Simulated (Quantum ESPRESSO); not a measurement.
**GdS: energy against a fixed spin moment**

Wanted: E(M) for GdS from a parallel start.

Method: PBE; plane waves with SSSP 1.3 efficiency PBE potentials, no spin-orbit coupling, in Quantum ESPRESSO 7.5.

## (1) The structure

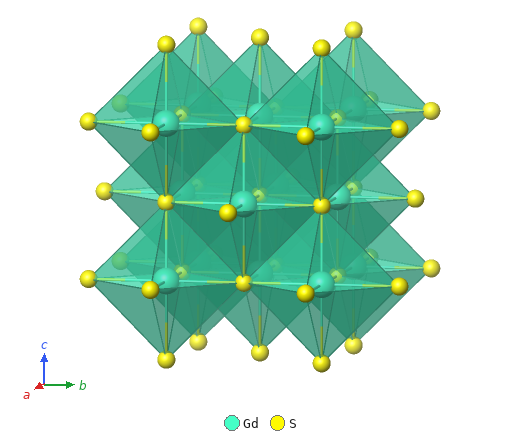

Start, viewed slightly off an axis; gadolinium teal, sulfur yellow. This picture shows the conventional cell, with its axes. Some periodic images of atoms are drawn too.

The cell comes from Materials Project 2023-11-01, a database of computed structures, and need not be the stable phase.

The settings of this session are cheaper than careful work needs (see the inputs), so it shows what such settings give, not the properties of the crystal.

## (2) No moment imposed

The input, pw.in:

```
&CONTROL
  calculation = 'scf'
  prefix = 'pwscf'
  outdir = './tmp'
  pseudo_dir = './pseudo'
  disk_io = 'nowf'
  tprnfor = .true.
  tstress = .true.
/
&SYSTEM
  ibrav = 0
  nat = 2
  ntyp = 2
  ecutwfc = 50
  ecutrho = 400
  nbnd = 22
  occupations = 'smearing'
  smearing = 'fd'
  degauss = 0.00734986
  nspin = 2
  starting_magnetization(1) = 0.3889
  starting_magnetization(2) = 0
/
&ELECTRONS
  conv_thr = 4d-09
  electron_maxstep = 150
  mixing_beta = 0.3
  diagonalization = 'paro'
  mixing_mode = 'local-TF'
/
ATOMIC_SPECIES
Gd    157.2500 Gd.paw.z_18.atompaw.wentzcovitch.v1.2.upf
S      32.0600 s_pbe_v1.4.uspp.F.UPF
CELL_PARAMETERS bohr
   0.0000000000    5.2829153235    5.2829153235
   5.2829153235    0.0000000000    5.2829153235
   5.2829153235    5.2829153235    0.0000000000
ATOMIC_POSITIONS crystal
Gd      0.0000000000    0.0000000000    0.0000000000
S       0.5000000000    0.5000000000    0.5000000000
K_POINTS automatic
4 4 4 0 0 0
```

Command:

```console
OMP_NUM_THREADS=1 mpirun -n 2 pw.x -nk 2 -in pw.in > pw.out
```

Log:

```text
Program PWSCF v.7.5 starts

     file Gd.paw.z_18.atompaw.wentzcovitch.v1.2.upf: wavefunction(s)  6S 0P 5D 0D 4F 0F renormalized
     Message from routine setup:
     using ibrav=0 with symmetry is DISCOURAGED, use correct ibrav instead

     K-points division:     npool     =       2
     Subspace diagonalization in iterative solution of the eigenvalue problem:

     G-vector sticks info
     --------------------
     sticks:   dense  smooth     PW     G-vecs:    dense   smooth      PW
     Sum        1531     769    235                39885    14163    2277

     Using Slab Decomposition

     bravais-lattice index     =            0
     lattice parameter (alat)  =       7.4712  a.u.
     unit-cell volume          =     294.8838 (a.u.)^3
     number of atoms/cell      =            2
     number of atomic types    =            2
     number of electrons       =        24.00
     number of Kohn-Sham states=           22
     kinetic-energy cutoff     =      50.0000  Ry
     charge density cutoff     =     400.0000  Ry
     scf convergence threshold =      4.0E-09
     mixing beta               =       0.3000
     number of iterations used =            8  local-TF  mixing
     Exchange-correlation=  SLA  PW   PBX  PBC
                           (   1   4   3   4   0   0   0)

     celldm(1)=   7.471170  celldm(2)=   0.000000  celldm(3)=   0.000000
     celldm(4)=   0.000000  celldm(5)=   0.000000  celldm(6)=   0.000000

     crystal axes: (cart. coord. in units of alat)
               a(1) = (   0.000000   0.707107   0.707107 )
               a(2) = (   0.707107   0.000000   0.707107 )
               a(3) = (   0.707107   0.707107   0.000000 )

     reciprocal axes: (cart. coord. in units 2 pi/alat)
               b(1) = ( -0.707107  0.707107  0.707107 )
               b(2) = (  0.707107 -0.707107  0.707107 )
               b(3) = (  0.707107  0.707107 -0.707107 )

     PseudoPot. # 1 for Gd read from file:
     Gd.paw.z_18.atompaw.wentzcovitch.v1.2.upf
     Pseudo is Projector augmented-wave + core cor, Zval = 18.0
     Generated using ATOMPAW code
     Shape of augmentation charge: BESSEL
     Using radial grid of 1110 points,  8 beta functions with:
                l(1) =   0
                l(2) =   0
                l(3) =   1
                l(4) =   1
                l(5) =   2
                l(6) =   2
                l(7) =   3
                l(8) =   3
     Q(r) pseudized with 0 coefficients

     PseudoPot. # 2 for S  read from file:
     s_pbe_v1.4.uspp.F.UPF
     Pseudo is Ultrasoft + core correction, Zval =  6.0
     Generated by new atomic code, or converted to UPF format
     Using radial grid of  907 points,  6 beta functions with:
                l(1) =   0
                l(2) =   0
                l(3) =   1
                l(4) =   1
                l(5) =   2
                l(6) =   2
     Q(r) pseudized with  8 coefficients,  rinner =    1.300   1.300   1.300
                                                       1.300   1.300

     atomic species   valence    mass     pseudopotential
     Gd               18.00   157.25000     Gd( 1.00)
     S                 6.00    32.06000     S ( 1.00)

     Starting magnetic structure
     atomic species   magnetization
     Gd              0.389
     S               0.000

     48 Sym. Ops., with inversion, found

   Cartesian axes

     site n.     atom                  positions (alat units)
         1        Gd     tau(   1) = (   0.0000000   0.0000000   0.0000000  )
         2        S      tau(   2) = (   0.7071068   0.7071068   0.7071068  )

     number of k points=     8  Fermi-Dirac smearing, width (Ry)=  0.0073
                       cart. coord. in units 2pi/alat
        k(    1) = (   0.0000000   0.0000000   0.0000000), wk =   0.0156250
        k(    2) = (   0.1767767   0.1767767  -0.1767767), wk =   0.1250000
        k(    3) = (  -0.3535534  -0.3535534   0.3535534), wk =   0.0625000
        k(    4) = (   0.3535534   0.0000000   0.0000000), wk =   0.0937500
        k(    5) = (  -0.1767767  -0.5303301   0.5303301), wk =   0.3750000
        k(    6) = (   0.0000000  -0.3535534   0.3535534), wk =   0.1875000
        k(    7) = (  -0.7071068   0.0000000   0.0000000), wk =   0.0468750
        k(    8) = (  -0.7071068   0.3535534   0.0000000), wk =   0.0937500

     Dense  grid:    39885 G-vectors     FFT dimensions: (  48,  48,  48)

     Smooth grid:    14163 G-vectors     FFT dimensions: (  36,  36,  36)

     Generating pointlists ...
     new r_m :   0.2917 (alat units)  2.1792 (a.u.) for type    1
     new r_m :   0.2917 (alat units)  2.1792 (a.u.) for type    2

     Initial potential from superposition of free atoms

     starting charge      23.9948, renormalised to      24.0000
     Starting wfcs are   36 randomized atomic wfcs
     Checking if some PAW data can be deallocated...

     Self-consistent Calculation

     iteration #  1     ecut=    50.00 Ry     beta= 0.30
     ParO style diagonalization
     ethr =  1.00E-02,  avg # of iterations =  6.6

     total energy              =    -708.21819618 Ry
     estimated scf accuracy    <       0.38236874 Ry

     total magnetization       =     6.25 Bohr mag/cell
     absolute magnetization    =     6.44 Bohr mag/cell

     iteration #  2     ecut=    50.00 Ry     beta= 0.30
     ParO style diagonalization
     ethr =  1.59E-03,  avg # of iterations =  4.3

     total energy              =    -708.32008891 Ry
     estimated scf accuracy    <       0.19021767 Ry

     total magnetization       =     7.17 Bohr mag/cell
     absolute magnetization    =     7.30 Bohr mag/cell

     iteration #  3     ecut=    50.00 Ry     beta= 0.30
     ParO style diagonalization
     ethr =  7.93E-04,  avg # of iterations =  2.9

     total energy              =    -708.38420789 Ry
     estimated scf accuracy    <       0.09213373 Ry

     total magnetization       =     7.09 Bohr mag/cell
     absolute magnetization    =     7.20 Bohr mag/cell

     [... further iterations left out ...]

     iteration #  9     ecut=    50.00 Ry     beta= 0.30
     ParO style diagonalization
     ethr =  1.30E-07,  avg # of iterations =  4.5

     total energy              =    -708.40234023 Ry
     estimated scf accuracy    <       0.00000299 Ry

     total magnetization       =     6.92 Bohr mag/cell
     absolute magnetization    =     6.97 Bohr mag/cell

     iteration # 10     ecut=    50.00 Ry     beta= 0.30
     ParO style diagonalization
     ethr =  1.24E-08,  avg # of iterations =  5.8

     total energy              =    -708.40234358 Ry
     estimated scf accuracy    <       0.00000002 Ry

     total magnetization       =     6.92 Bohr mag/cell
     absolute magnetization    =     6.97 Bohr mag/cell

     iteration # 11     ecut=    50.00 Ry     beta= 0.30
     ParO style diagonalization
     ethr =  7.06E-11,  avg # of iterations =  7.9

     total energy              =    -708.40234356 Ry
     estimated scf accuracy    <       0.00000004 Ry

     total magnetization       =     6.91 Bohr mag/cell
     absolute magnetization    =     6.97 Bohr mag/cell

     iteration # 12     ecut=    50.00 Ry     beta= 0.30
     ParO style diagonalization
     ethr =  7.06E-11,  avg # of iterations =  6.7

     Magnetic moment per site  (integrated on atomic sphere of radius R)
     atom   1 (R=0.292)  charge= 15.2338  magn=  6.8145
     atom   2 (R=0.292)  charge=  5.2246  magn= -0.0231

     End of self-consistent calculation

     [... lines left out ...]
     the Fermi energy is    13.5830 ev

!    total energy              =    -708.40234363 Ry
     estimated scf accuracy    <          1.0E-09 Ry
     smearing contrib. (-TS)   =      -0.00440868 Ry
     internal energy E=F+TS    =    -708.39793495 Ry

     The total energy is F=E-TS. E is the sum of the following terms:
     one-electron contribution =     -97.72478122 Ry
     hartree contribution      =      65.57765097 Ry
     xc contribution           =     -32.22749603 Ry
     ewald contribution        =    -178.49355274 Ry
     one-center paw contrib.   =    -465.52975593 Ry

     total magnetization       =     6.91 Bohr mag/cell
     absolute magnetization    =     6.96 Bohr mag/cell

     convergence has been achieved in  12 iterations

     Forces acting on atoms (cartesian axes, Ry/au):

     atom    1 type  1   force =     0.00000000    0.00000000   -0.00000000
     atom    2 type  2   force =     0.00000000    0.00000000   -0.00000000

     Total force =     0.000000     Total SCF correction =     0.000000

     Computing stress (Cartesian axis) and pressure

          total   stress  (Ry/bohr**3)                   (kbar)     P=       10.38
   0.00007054  -0.00000000  -0.00000000           10.38       -0.00       -0.00
  -0.00000000   0.00007054   0.00000000           -0.00       10.38        0.00
  -0.00000000   0.00000000   0.00007054           -0.00        0.00       10.38

=------------------------------------------------------------------------------=
   JOB DONE.
=------------------------------------------------------------------------------=
```

Run time: 38 s. Hardware: 2 MPI ranks of Arm Neoverse V2, shared host; peak memory 0.51 GiB; 77 s of CPU time.

Spin moment in the atom's sphere by atom:

```tsv
atom	spin moment in the atom's sphere (μB)
Gd1	6.81
S2	-0.02
```

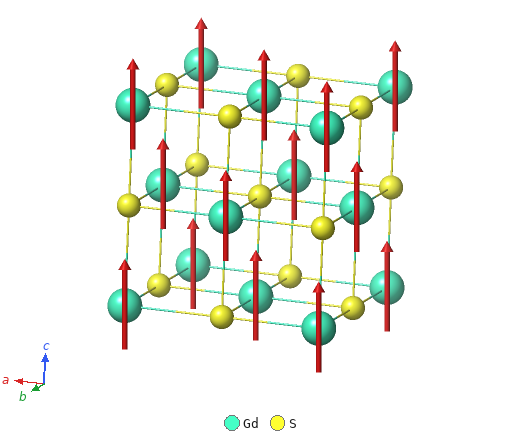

Spin moment in the atom's sphere as arrows, the longest 6.81 μB. Up and down stand for the sign. Arrows give size and sign along the axis of quantisation, drawn up and down the page. Some periodic images of atoms are drawn too.

Read from the output:

* smearing term TS: 0.05998 eV
* pressure: 1.038 GPa
* magnetization: 6.914 μB
* absolute magnetization: 6.965 μB
* final state: ferromagnetic

## (3) Moment fixed at 0 μB

The two spin channels are filled to separate Fermi energies, so that the total moment meets the target. Half of the up one less the down one is the slope dE/dM.

Edit pw.in of step 2 so:

```diff
@@ -15,3 +15,3 @@
   ecutrho = 400
-  nbnd = 22
+  nbnd = 24
   occupations = 'smearing'
@@ -20,4 +20,5 @@
   nspin = 2
-  starting_magnetization(1) = 0.3889
+  starting_magnetization(1) = 0.0194
   starting_magnetization(2) = 0
+  tot_magnetization = 0
 /
```

Log:

```text
     [... lines left out ...]
Program PWSCF v.7.5 starts
     [... lines left out ...]
     number of atoms/cell      =            2
     [... lines left out ...]
     number of electrons       =        24.00 (up:  12.00, down:  12.00)
     number of Kohn-Sham states=           24
     kinetic-energy cutoff     =      50.0000  Ry
     charge density cutoff     =     400.0000  Ry
     scf convergence threshold =      4.0E-09
     [... lines left out ...]
     48 Sym. Ops., with inversion, found
     [... lines left out ...]
     number of k points=     8  Fermi-Dirac smearing, width (Ry)=  0.0073
     [... lines left out ...]
     iteration # 20     ecut=    50.00 Ry     beta= 0.30
     [... lines left out ...]
     Magnetic moment per site  (integrated on atomic sphere of radius R)
     atom   1 (R=0.292)  charge= 15.3503  magn=  0.0000
     atom   2 (R=0.292)  charge=  5.2125  magn= -0.0000
     [... lines left out ...]
     the spin up/dw Fermi energies are    12.8450   12.8450 ev
!    total energy              =    -707.90817544 Ry
     estimated scf accuracy    <          3.2E-09 Ry
     smearing contrib. (-TS)   =      -0.05873088 Ry
     [... lines left out ...]
     total magnetization       =     0.00 Bohr mag/cell
     absolute magnetization    =     0.00 Bohr mag/cell
     convergence has been achieved in  20 iterations
     [... lines left out ...]
     Total force =     0.000000     Total SCF correction =     0.000000
     [... lines left out ...]
          total   stress  (Ry/bohr**3)                   (kbar)     P=        7.23
     [... lines left out ...]
```

It took 58 s on 2 MPI ranks; peak memory 0.51 GiB; 1.9 min of CPU time.

Read from the output:

```
magnetization                                 : 0 μB
absolute magnetization                        : 0 μB
half the difference of the two Fermi energies : 0 meV
largest moment                                : 0 μB
```

## (4) Moment fixed at 1.556 μB

Edit pw.in of step 3 so:

```diff
@@ -20,5 +20,5 @@
   nspin = 2
-  starting_magnetization(1) = 0.0194
+  starting_magnetization(1) = 0.0864
   starting_magnetization(2) = 0
-  tot_magnetization = 0
+  tot_magnetization = 1.556
 /
```

Log:

```text
     [... lines left out ...]
Program PWSCF v.7.5 starts
     [... lines left out ...]
     number of atoms/cell      =            2
     [... lines left out ...]
     number of electrons       =        24.00 (up:  12.78, down:  11.22)
     number of Kohn-Sham states=           24
     kinetic-energy cutoff     =      50.0000  Ry
     charge density cutoff     =     400.0000  Ry
     scf convergence threshold =      4.0E-09
     [... lines left out ...]
     48 Sym. Ops., with inversion, found
     [... lines left out ...]
     number of k points=     8  Fermi-Dirac smearing, width (Ry)=  0.0073
     [... lines left out ...]
     iteration # 18     ecut=    50.00 Ry     beta= 0.30
     [... lines left out ...]
     Magnetic moment per site  (integrated on atomic sphere of radius R)
     atom   1 (R=0.292)  charge= 15.3439  magn=  1.7927
     atom   2 (R=0.292)  charge=  5.2127  magn= -0.0433
     [... lines left out ...]
     the spin up/dw Fermi energies are    12.2722   13.3693 ev
!    total energy              =    -707.95046938 Ry
     estimated scf accuracy    <          3.5E-11 Ry
     smearing contrib. (-TS)   =      -0.04967213 Ry
     [... lines left out ...]
     total magnetization       =     1.56 Bohr mag/cell
     absolute magnetization    =     2.05 Bohr mag/cell
     convergence has been achieved in  18 iterations
     [... lines left out ...]
     Total force =     0.000000     Total SCF correction =     0.000000
     [... lines left out ...]
          total   stress  (Ry/bohr**3)                   (kbar)     P=        8.70
     [... lines left out ...]
```

The job ended after 54 s (2 MPI ranks; peak memory 0.51 GiB; 1.8 min of CPU time).

Spin moment in the atom's sphere by atom:

```tsv
atom	spin moment in the atom's sphere (μB)
Gd1	1.79
S2	-0.04
```

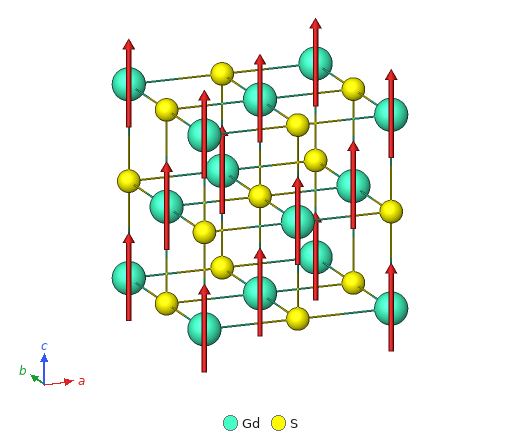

Spin moment in the atom's sphere as arrows, the longest 1.79 μB. Up and down stand for the sign. Arrows give size and sign along the axis of quantisation, drawn up and down the page. Some periodic images of atoms are drawn too.

Numbers from this step:

```yaml
magnetization: 1.556 μB
absolute_magnetization: 2.051 μB
half_the_difference_of_the_two_fermi_energies: -548.6 meV
```

## (5) Moment fixed at 3.111 μB

Edit pw.in of step 4 so:

```diff
@@ -15,3 +15,3 @@
   ecutrho = 400
-  nbnd = 24
+  nbnd = 25
   occupations = 'smearing'
@@ -20,5 +20,5 @@
   nspin = 2
-  starting_magnetization(1) = 0.0864
+  starting_magnetization(1) = 0.1728
   starting_magnetization(2) = 0
-  tot_magnetization = 1.556
+  tot_magnetization = 3.111
 /
```

Log:

```text
     [... lines left out ...]
Program PWSCF v.7.5 starts
     [... lines left out ...]
     number of atoms/cell      =            2
     [... lines left out ...]
     number of electrons       =        24.00 (up:  13.56, down:  10.44)
     number of Kohn-Sham states=           25
     kinetic-energy cutoff     =      50.0000  Ry
     charge density cutoff     =     400.0000  Ry
     scf convergence threshold =      4.0E-09
     [... lines left out ...]
     48 Sym. Ops., with inversion, found
     [... lines left out ...]
     number of k points=     8  Fermi-Dirac smearing, width (Ry)=  0.0073
     [... lines left out ...]
     iteration # 22     ecut=    50.00 Ry     beta= 0.30
     [... lines left out ...]
     Magnetic moment per site  (integrated on atomic sphere of radius R)
     atom   1 (R=0.292)  charge= 15.3297  magn=  3.4292
     atom   2 (R=0.292)  charge=  5.2184  magn= -0.0738
     [... lines left out ...]
     the spin up/dw Fermi energies are    12.0319   13.7367 ev
!    total energy              =    -708.06954863 Ry
     estimated scf accuracy    <          5.1E-10 Ry
     smearing contrib. (-TS)   =      -0.02508781 Ry
     [... lines left out ...]
     total magnetization       =     3.11 Bohr mag/cell
     absolute magnetization    =     3.78 Bohr mag/cell
     convergence has been achieved in  22 iterations
     [... lines left out ...]
     Total force =     0.000000     Total SCF correction =     0.000000
     [... lines left out ...]
          total   stress  (Ry/bohr**3)                   (kbar)     P=       19.06
     [... lines left out ...]
```

Wall time 68 s (2 MPI ranks); peak memory 0.51 GiB; 2.2 min of CPU time.

Numbers from this step:

```yaml
magnetization: 3.111 μB
absolute_magnetization: 3.783 μB
half_the_difference_of_the_two_fermi_energies: -852.4 meV
largest_moment: 3.429 μB
```

## (6) All moments

The runs not shown differ in the target, the start and the number of states alone. The point at 6.91 μB is the free run, entered with slope zero.

Energy over the lowest against total spin moment:

```tsv
total spin moment (μB a cell)	energy over the lowest (meV a cell)
0.00	6724
1.56	6148
3.11	4528
4.67	2592
6.22	135
6.91	0
7.78	341
9.33	3883
```

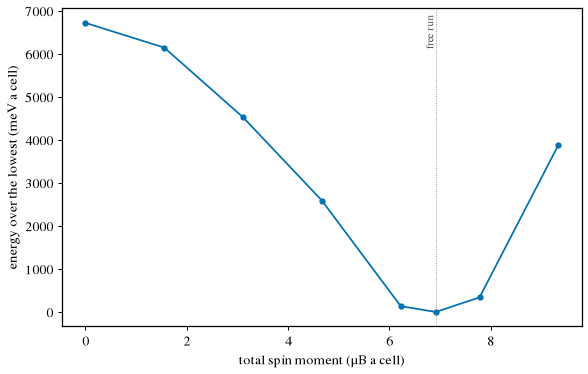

Energy over the lowest, plotted against total spin moment.

The dE/dM by total spin moment:

```tsv
total spin moment (μB a cell)	dE/dM (meV/μB)
0.00	0
1.56	-549
3.11	-852
4.67	-1613
6.22	-674
6.91	0
7.78	732
9.33	2874
```

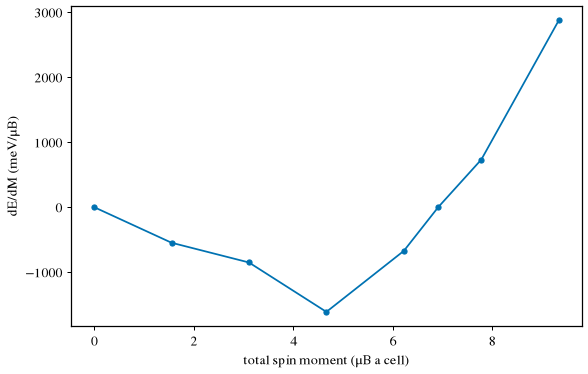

dE/dM against total spin moment.

The largest site moment by total spin moment:

```tsv
total spin moment (μB a cell)	largest site moment (μB)
0.00	9.4e-6
1.56	1.79
3.11	3.43
4.67	5.25
6.22	6.54
6.91	6.81
7.78	7.18
9.33	7.54
```

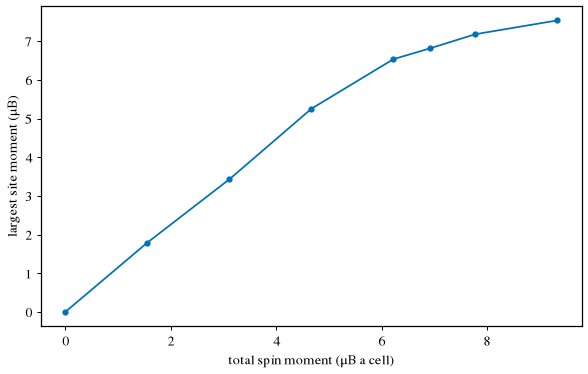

Largest site moment against total spin moment.

## (7) Summary of results

* moment of the free run: 6.91 μB a cell
* energy at zero total moment: 6724 meV a cell over the lowest
* ΔE/ΔM² from the lowest point to 7.78 and to 6.22 μB: 456 and 283 meV/μB²

What this shows: At zero total moment the site moments vanish, so the 6724 meV a cell is the energy of forming them. The points show one minimum alone. The cell holds one seeded atom, so opposed orders, which may lie lower, cannot form in it. The 4f shell is half filled, so the spin-only picture is fair. Without a U the 4f states are treated as itinerant, which they seldom are. Energies are free energies at an electronic temperature of 1160 K, which lowers moments and differences where the moments are itinerant.

[Logs and program files are shortened in this print: banners, set-up blocks, solver, clock and traceback lines can be left out without a mark of their own.]

[Logs are printed without paths, hosts, clocks, repeated set-up lines and the standing remarks that a program may print on its own settings, such as how far it seeks lower states.]

[Hosts, paths, dates, database ids (printed as entryN), source tags and the programs' standing remarks are cut or masked in the printed files.]

[Where a cell is said to come from a database of computed structures, the database is the Materials Project.]
